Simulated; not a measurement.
# Vibrational spectrum of crystalline MgO

MgO in the hexagonal space group P6₃mc, a = 3.303 Å and c = 5.020 Å. Frequencies computed with PBEsol from force constants that density-functional perturbation theory gave on 3 × 3 × 2 wavevectors (a plane-wave cutoff of 420 eV and 9 × 9 × 6 k-points), at the computed lattice constants.

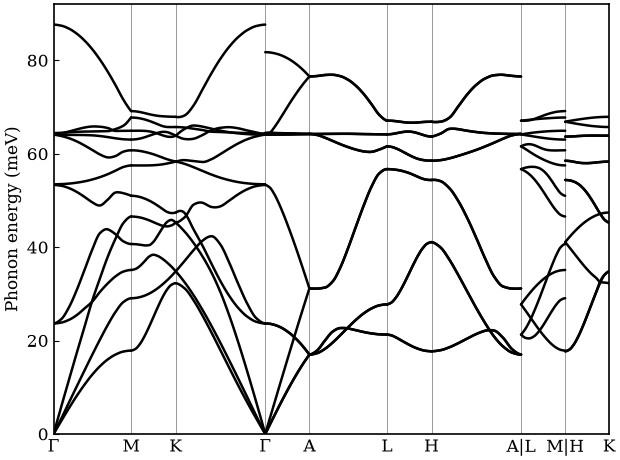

12 branches are drawn, three for each of the four atoms of the primitive cell. Next to Γ, towards M, the slopes of the three acoustic branches are 3.9, 4.6 and 8.2 km/s; these are the speeds of sound in that direction. Along Γ–A, for example, the two lowest branches coincide: they are the transverse acoustic pair, which reaches 17.0 meV at A. The zero-point energy comes to 73 meV per atom. The LO–TO splitting is included. It puts the highest mode at Γ, approached from M, at 87.6 meV; without it all modes there would lie at 64.4 meV or below. The splitting depends on the direction from which Γ is reached, so some branches jump there.

MgO normally takes another structure (Fm3̄m).

The run (DFPT phonons, PBEsol, MgO, 4 atoms, k-mesh 9×9×6, cutoff 420 eV, q-mesh 3×3×2) took 2.4 min on 4 threads of Arm Neoverse V2, shared host.
